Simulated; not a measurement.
# Angle-resolved view of monolayer T-GeI2, strain +2 %

Aim: the bands that angle-resolved photoemission would see on monolayer T-GeI2, strain +2 %, and the vacuum level. Spin–orbit coupling is left out of the bands unless a step names it.

Main program and level: unnamed code; DFT, PBEsol, plane-wave PAW, scalar-relativistic; PAW set soft_1.

**1. Starting point**

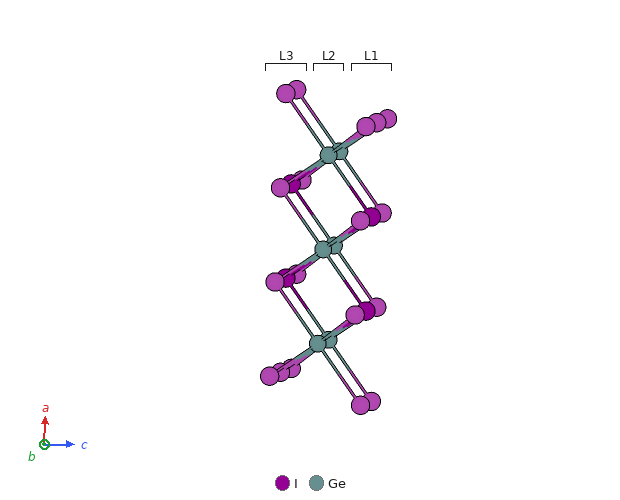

The cell as given, from the side, with the c axis across the page (iodine purple, germanium teal). 2×1×1 cells are drawn. Some periodic images of atoms are drawn too.

The cell holds 3 atoms: 2 I and 1 Ge. Its edges and angles: a = 4.213 Å, b = 4.213 Å, c = 18.395 Å, α = 90.0°, β = 90.0°, γ = 120.0°. It derives from GeI2. How the cell was made: sheets cut from a layered crystal; 1 sheet; biaxial strain (%): 2. Regions: L1, 1 atom (1 I); L2, 1 atom (1 Ge); L3, 1 atom (1 I). Vacuum lies along c.

**2. Relaxation**

The cut or typed positions aren't at rest, and spectra shift with geometry, so the relaxation comes first. A dispersion term is on.

input.yaml reads:

```yaml
crystal:
  lattice:
    - [4.2126, 0.0, 0.0]
    - [-2.1063, 3.6482186164, 0.0]
    - [0.0, 0.0, 18.395]
  atoms:
    - { symbol: I, position: [0.333333333, 0.666666667, 0.592280511] }
    - { symbol: Ge, position: [0.0, 0.0, 0.5] }
    - { symbol: I, position: [0.666666667, 0.333333333, 0.407719489] }
kpoints:
  mp_grid: { grid: [6, 6, 1] }
scf:
  occupations: { method: fermi_dirac, width: 0.02 }
  n_extra_bands: 8
hamiltonian:
  xc: pbesol
  pseudopotentials: { kind: paw, paw: { folder: soft_1 }, xc_functional: pbe }
  dispersion: d3bj
output:
  forces: true
  write_potential: true
  volumetric_format: []
relax:
  f_tol: 0.03
  max_steps: 45
```

Started as:

```sh
$ dft run input.yaml --threads 4 --pin off --max-ram 11264MiB --backend cpu --events-out ev --progress --plain --runs-dir out
```

Numbers of over 12 decimals in the logs are rounded to 6 here.

Output:

```text
scf.n_extra_bands = 8 over 24 filled bands (N_el = 48.0): the run solves 32 bands
Engine: dft, x86_64-unknown-linux-gnu
Pseudopotentials: kind: paw
Pseudopotential: I, paw, valence charge 17, recommended cutoff 420 eV (normal), soft_1/I.paw
Pseudopotential: Ge, paw, valence charge 14, recommended cutoff 420 eV (normal), soft_1/Ge.paw
Functional definition: PBEsol
  exchange = pbesol_x
  correlation = pbesol_c
Crystal: 3 atoms, lattice volume = 282.703 Å³
Basis set: ecut = 420 eV, 5503 PW (Γ), exchange–correlation on 60×60×250 points (8 copies of the dense FFT grid, shifted against one another)
Bands: 32, of which v1, the nominal top of the filled ones, is band 24 counted from 1 (23 counted from 0)
Symmetry: 12 space group operations
Space group: P-3m1 (ITA 164), of the structure as read, at distance tolerance 6.6e-5 Å
k-points: 7 of 36
Non-local potential: I, projectors of the file, l = 0: 2, l = 1: 2, l = 2: 2, l = 3: 1
Non-local potential: Ge, projectors of the file, l = 0: 2, l = 1: 2, l = 2: 3, l = 3: 1
PAW form: soft (Blöchl's): semilocal exchange-correlation on the pseudo side does not see the compensation charge
PAW frozen core: I, regenerated for the run's functional, and the local potential with it (the file was generated under x = pbe(κ = 0.804, μ = 0.219515), c = pbe(β = 0.066725))
PAW frozen core: Ge, regenerated for the run's functional, and the local potential with it (the file was generated under x = pbe(κ = 0.804, μ = 0.219515), c = pbe(β = 0.066725))
PAW one-centre angular grid: I, 590 points (default); XC on 64 Gauss nodes
PAW one-centre angular grid: Ge, 590 points (default); XC on 64 Gauss nodes
Initial density: superposition of atomic densities (neutral atoms: chi_scale 0, normalization atom)
Initial wavefunctions: pseudopotential atomic-orbital guess
Functional: x = pbesol(κ = 0.804, μ = 0.123457), c = pbesol(β = 0.046)
iter 1 solved again at ethr=4.39e-4 eV; its pass at ethr=3.10e-3 eV (dr2=2.11e-1 eV) is discarded
SCF iter   1: F=—  HF=-19119.843766 eV  |F-HF|=—  |Δ(HF+E_count)|=         —  Δρ=6.86e-3  dr2=2.00e-1  ethr=4.39e-4  ⟨swp⟩=2.0  Hψ=1566  notcnv=0
preconditioner: auto → Resta (q_TF=auto, 2.030 Å⁻¹)  ε∞=1.8  [insulator: Δε(μ)=2.099 eV  Ē_g=10.482 eV  σ=0.020 eV  W_gap=1.00  n_scr=52 (ndim 8)  ℏωp=9.4 eV  f_vac=0.624  D(μ)=0.00/eV (n_scr^D=0)  ε∞_Penn≈1.8  vacuum switching on, ρ_ref=8.0e-3 e/Å³]
SCF iter   2: F=—  HF=-19119.803781 eV  |F-HF|=—  |Δ(HF+E_count)|=   4.00e-2  Δρ=3.20e-3  dr2=2.87e-2  ethr=4.17e-4  ⟨swp⟩=3.0  Hψ=383  notcnv=0
SCF iter   3: F=—  HF=-19119.801825 eV  |F-HF|=—  |Δ(HF+E_count)|=   1.96e-3  Δρ=1.35e-3  dr2=8.22e-3  ethr=5.98e-5  ⟨swp⟩=4.1  Hψ=441  notcnv=0  defer=21
SCF iter   4: F=—  HF=-19119.800727 eV  |F-HF|=—  |Δ(HF+E_count)|=   1.10e-3  Δρ=3.97e-4  dr2=3.17e-4  ethr=1.71e-5  ⟨swp⟩=3.0  Hψ=308  notcnv=0  defer=21
SCF iter   5: F=—  HF=-19119.800835 eV  |F-HF|=—  |Δ(HF+E_count)|=   1.08e-4  Δρ=9.46e-5  dr2=1.62e-5  ethr=6.60e-7  ⟨swp⟩=2.0  Hψ=235  notcnv=0  defer=21
SCF iter   6: F=-19119.800845 eV  HF=-19119.800846 eV  |F-HF|=6.64e-7  |Δ(HF+E_count)|=   1.12e-5  Δρ=1.59e-5  dr2=5.31e-7  ethr=3.38e-8  ⟨swp⟩=12.0  Hψ=1827  notcnv=0
SCF 1 converged in 6 iterations: F = -19119.800845 eV  dr2 = 5.31e-7
  greatest PAW one-centre occupation: 0.999 electrons in one spin orbital (limit 2), on the I atom at site 2 (counted from 0), in its partial waves of l = 2
relax step   1: F+E_penalty+E_count = -19119.80084541 eV  Δ(F+E_penalty+E_count) = +0.000e0 eV  max|allowed force component| = 6.700e-2 eV/Å  Δτ_max = 0.0000 Å  (6 SCF iters, dr2 threshold 2.25e-5 eV, accepted)
Initial density: handed on by an earlier stage of this run
Initial wavefunctions: those handed on with the density
iter 1 solved again at ethr=2.16e-6 eV; its pass at ethr=3.10e-3 eV (dr2=1.04e-3 eV) is discarded
SCF iter   1: F=—  HF=-19119.801930 eV  |F-HF|=—  |Δ(HF+E_count)|=         —  Δρ=3.87e-4  dr2=9.26e-4  ethr=2.16e-6  ⟨swp⟩=2.9  Hψ=777  notcnv=0  defer=23
preconditioner: auto → Resta (q_TF=auto, 2.030 Å⁻¹)  ε∞=1.8  [insulator: Δε(μ)=2.040 eV  Ē_g=10.321 eV  σ=0.020 eV  W_gap=1.00  n_scr=52 (ndim 8)  ℏωp=9.4 eV  f_vac=0.626  D(μ)=0.00/eV (n_scr^D=0)  ε∞_Penn≈1.8  vacuum switching on, ρ_ref=7.7e-3 e/Å³]
SCF iter   2: F=—  HF=-19119.801737 eV  |F-HF|=—  |Δ(HF+E_count)|=   1.93e-4  Δρ=1.61e-4  dr2=1.18e-4  ethr=1.93e-6  ⟨swp⟩=2.0  Hψ=268  notcnv=0  defer=23
SCF iter   3: F=—  HF=-19119.801714 eV  |F-HF|=—  |Δ(HF+E_count)|=   2.24e-5  Δρ=9.19e-5  dr2=1.83e-5  ethr=2.46e-7  ⟨swp⟩=3.0  Hψ=313  notcnv=0  defer=23
SCF iter   4: F=—  HF=-19119.801570 eV  |F-HF|=—  |Δ(HF+E_count)|=   1.44e-4  Δρ=2.49e-5  dr2=1.47e-6  ethr=3.81e-8  ⟨swp⟩=2.0  Hψ=250  notcnv=0  defer=23
SCF iter   5: F=-19119.801570 eV  HF=-19119.801570 eV  |F-HF|=2.96e-8  |Δ(HF+E_count)|=   2.68e-8  Δρ=3.85e-6  dr2=4.54e-8  ethr=2.08e-10  ⟨swp⟩=9.0  Hψ=1487  notcnv=0
SCF 2 converged in 5 iterations: F = -19119.801570 eV  dr2 = 4.54e-8
relax step   2: F+E_penalty+E_count = -19119.80157043 eV  Δ(F+E_penalty+E_count) = -7.250e-4 eV  max|allowed force component| = 3.448e-2 eV/Å  Δτ_max = 0.0227 Å  (5 SCF iters, accepted)
SCF iter   1: F=—  HF=-19119.801986 eV  |F-HF|=—  |Δ(HF+E_count)|=         —  Δρ=1.31e-4  dr2=1.05e-4  ethr=2.20e-6  ⟨swp⟩=4.0  Hψ=490  notcnv=0  defer=23
preconditioner: auto → Resta (q_TF=auto, 2.030 Å⁻¹)  ε∞=1.8  [insulator: Δε(μ)=2.017 eV  Ē_g=10.329 eV  σ=0.020 eV  W_gap=1.00  n_scr=52 (ndim 8)  ℏωp=9.4 eV  f_vac=0.627  D(μ)=0.00/eV (n_scr^D=0)  ε∞_Penn≈1.8  vacuum switching on, ρ_ref=7.7e-3 e/Å³]
SCF iter   2: F=—  HF=-19119.801973 eV  |F-HF|=—  |Δ(HF+E_count)|=   1.34e-5  Δρ=5.19e-5  dr2=1.17e-5  ethr=2.20e-7  ⟨swp⟩=2.0  Hψ=329  notcnv=0  defer=23
SCF iter   3: F=—  HF=-19119.801839 eV  |F-HF|=—  |Δ(HF+E_count)|=   1.33e-4  Δρ=2.98e-5  dr2=1.87e-6  ethr=2.44e-8  ⟨swp⟩=3.0  Hψ=357  notcnv=0  defer=23
SCF iter   4: F=—  HF=-19119.801839 eV  |F-HF|=—  |Δ(HF+E_count)|=   2.71e-7  Δρ=9.23e-6  dr2=1.96e-7  ethr=3.89e-9  ⟨swp⟩=2.0  Hψ=250  notcnv=0  defer=23
SCF iter   5: F=-19119.801839 eV  HF=-19119.801839 eV  |F-HF|=3.31e-9  |Δ(HF+E_count)|=   2.00e-8  Δρ=1.58e-6  dr2=7.44e-9  ethr=2.08e-10  ⟨swp⟩=9.9  Hψ=1338  notcnv=0
SCF 3 converged in 5 iterations: F = -19119.801839 eV  dr2 = 7.44e-9
relax step   3: F+E_penalty+E_count = -19119.80183904 eV  Δ(F+E_penalty+E_count) = -2.686e-4 eV  max|allowed force component| = 5.931e-4 eV/Å  Δτ_max = 0.0076 Å  (5 SCF iters, accepted)
NSCF: frozen V_eff on 7 k-points
the band table was solved once a step of the walk had ended and its energy, with any forces and stress, was formed, with the checks that follow a solve (1521 applications of the Hamiltonian). They found nothing against the state; the energy, forces and stress were not computed again (output.eigenvalues in the input reference)
WARN: The output density's exchange-correlation potential varies sharply where the density is thin. Do not read a vacuum level from v_tot or v_xc, or from such a field of the output density. On a cell that repeats whose density bears no net charge and no dipole along the vacuum's axis use v_es (v_loc + v_h of the components); under efield.dipole_correction with no amplitude use v_es + v_field, which holds any externa [...]
SCF converged after 5 iterations
Free energy (F): -19119.801839 eV
Harris-Foulkes:  -19119.801839 eV  (|F-HF|=3.31e-9)
Internal energy: -19119.801839 eV  (E = F + TS)
E sigma→0 (E₀):  -19119.801839 eV
Fermi energy:    -0.478961 eV
--- Per-component energies (eV) ---
  E_band       = -1282.949274
  E_kinetic    = 409.073948
  E_local      = -27495.030138  (includes V_loc(G=0)·N_el)
  E_nonlocal   = 446.286043
  E_hartree    = 13287.116253
  E_xc         = -285.808466
  E_vxc        = -286.844095  (∫ρ·V_xc dr)
  E_paw        = -11369.472866  (= ΣΔE_a)
  E_vpaw       = -930.663922  (= ΣTr[D̂ρ^β])
  E_aug_tail   = -0.004897  (compensation charges beyond the density's cutoff)
  E_ewald      = 5886.863810
  E_disp       = -0.567737  (pairwise vdW)
  E_core_change = 1.742210  (= ΣΔE_core)
  E_smearing   = -0.000000  (= −TS)
  E_closure    = 0.000000  (closes the sum)
  Σ components = -19119.801839   (vs F -19119.801839, Δ=0.00e0)
--- Forces (eV/Å), atoms counted from 1 ---
  atom   1  I      0.00000000    -0.00000000    -0.00059306
  atom   2  Ge     0.00000000    -0.00000000     0.00000000
  atom   3  I     -0.00000000     0.00000000     0.00059306
  max |Σ_I F_I| component: 1.08e-19 eV/Å
--- Band table (eV; the first three rows and the last of 7) ---
  k-point 0: bands = [... 20 lower, -2.6719, -2.4198, -2.4198, -2.0764, 0.5119, 1.2087, 1.2087, 3.7408, ... 4 higher]
  k-point 1: bands = [... 20 lower, -3.1764, -3.0004, -2.3376, -1.5078, 0.9839, 1.5508, 1.7289, 4.1013, ... 4 higher]
  k-point 2: bands = [... 20 lower, -3.7401, -2.8858, -2.5014, -2.1141, 1.3704, 2.0176, 2.3392, 3.8353, ... 4 higher]
  k-point 6: bands = [... 20 lower, -4.7091, -2.9716, -2.9716, -1.7690, 2.1662, 2.1662, 2.6513, 5.5246, ... 4 higher]
--- Relaxed structure (3 steps of the walk, 3 accepted, 0 SCFs on fresh bases) ---
  F+E_penalty+E_count = -19119.80183904 eV   max|allowed force component| = 5.931e-4 eV/Å
  atoms:
    - { symbol: I, position: [0.333333, 0.666667, 0.593096] }
    - { symbol: Ge, position: [0, 0, 0.500000] }
    - { symbol: I, position: [0.666667, 0.333333, 0.406904] }
```

Run time: 2.5 s. Hardware: 4 threads of Intel Xeon Platinum 8375C at 2.90GHz (Ice Lake), shared host; peak memory 0.63 GiB.

Relaxation path:

```csv
step,energy less that of the first step (eV),largest force component (eV/Å)
1,0.0000,0.0670
2,-0.0007,0.0345
3,-0.0010,0.0006
```

Forces are held to the 12 operations that the run works with; a distortion that breaks them can't arise in this run.

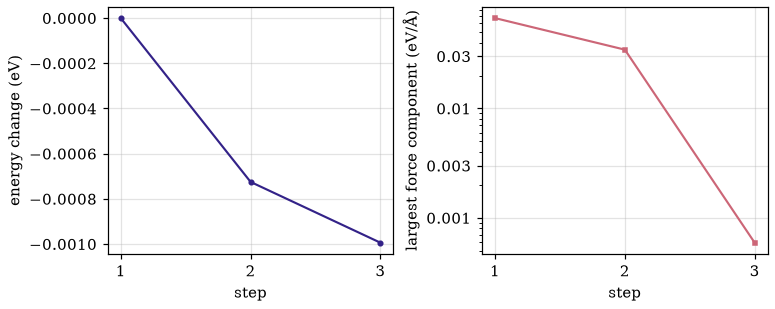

Energy and largest force along the relaxation.

The atoms that moved most (Å):

```csv
atom,dx,dy,dz,length
I3,0.000,0.000,-0.015,0.015
I1,0.000,0.000,0.015,0.015
```

Final coordinates:

```cif
data_structure
_symmetry_space_group_name_H-M 'P 1'
_symmetry_Int_Tables_number 1
_cell_length_a 4.2126
_cell_length_b 4.2126
_cell_length_c 18.3950
_cell_angle_alpha 90.000
_cell_angle_beta 90.000
_cell_angle_gamma 120.000
_cell_volume 282.70
loop_
_atom_site_label
_atom_site_type_symbol
_atom_site_fract_x
_atom_site_fract_y
_atom_site_fract_z
_atom_site_occupancy
I1 I 0.33333 0.66667 0.59310 1
Ge2 Ge 0.00000 0.00000 0.50000 1
I3 I 0.66667 0.33333 0.40690 1
```

This step gave:

| Quantity | Value |
| --- | --- |
| free energy | -19119.8018 eV |
| Fermi energy | -0.4790 eV |
| symmetry operations | 12 |
| gap on the k-mesh | 2.020 eV |
| ionisation potential, upper face | 5.827 eV |
| upper vacuum level less the lowest empty level (Kohn–Sham affinity) | 3.807 eV |
| ionisation potential, lower face | 5.827 eV |

The relaxation ends 0.3 meV an atom lower, with a largest force component of 5.9e-4 eV/Å.

[end of part 1 of 2]

[Logs are printed without paths, hosts, clocks, repeated set-up lines and the standing remarks that a program may print on its own settings, such as how far it seeks lower states.]

[Hosts, paths, dates, database ids (printed as entryN), source tags and the programs' standing remarks are cut or masked in the printed files.]

[Maps of the electrostatic potential energy from the program leave out the sawtooth potential of an applied field or a dipole correction, so their vacuum need not be flat; work functions include it.]
